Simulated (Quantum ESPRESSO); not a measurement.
# XANES of CoO at the Co K edge

CoO (space group Fm3̄m, No. 225), with a = 4.263 Å. Nearest to the absorbing atom are six O at 2.13 Å. Quantum ESPRESSO's XSpectra gave the spectrum, with PBE and dipole transitions into the empty bands. One of the 16 atoms of the repeated cell carries a core hole, and the excited electron sits in the lowest empty state. Each line is drawn as a Lorentzian of 0.67 eV half width that widens to 1.75 eV at 25 eV.

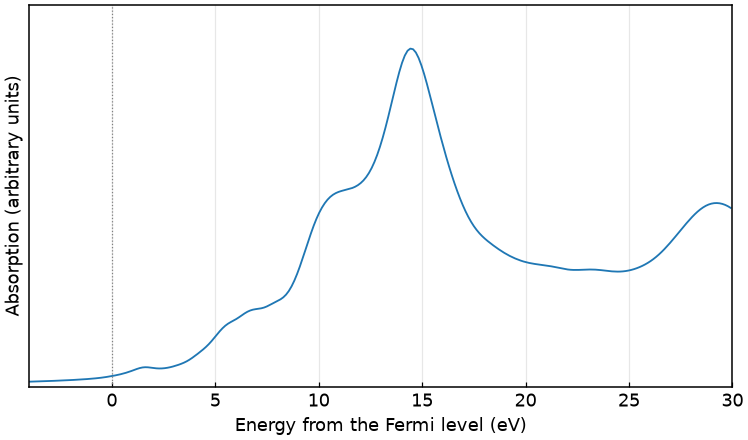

The strongest maximum lies 14.5 eV above the Fermi level; a further maximum stands at 29.2 eV. Half of the greatest height is reached at 9.9 eV. Quadrupole transitions into the 3d states, which add to the pre-edge, are left out. With holes 6.0 Å apart the shape may not be converged with the size of the cell. The run starts from one simple magnetic order, which needn't be the measured one.

Unless a measurement is named, the values are calculated.

Wall times of the underlying runs (CoO, cutoff 51 Ry), all on 4 MPI ranks of Intel Xeon 6975P-C (Granite Rapids), shared host:

| program | run | level | atoms | k-mesh | core hole | wall time |
| --- | --- | --- | --- | --- | --- | --- |
| Quantum ESPRESSO's pw.x | SCF | PBE, spin-polarised | 4 | 10×10×10 | – | 79 s |
| Quantum ESPRESSO's pw.x | SCF | PBE, spin-polarised | 16 | 5×5×5 | XCH | 4.4 min |
| Quantum ESPRESSO's xspectra.x | absorption spectrum | PBE | 16 | 5×5×5 | XCH | 2.7 min |

Each time is that of one step. Some steps read the files of earlier runs, which need not all be listed here.

[This study's Quantum ESPRESSO runs used version 7.5.]
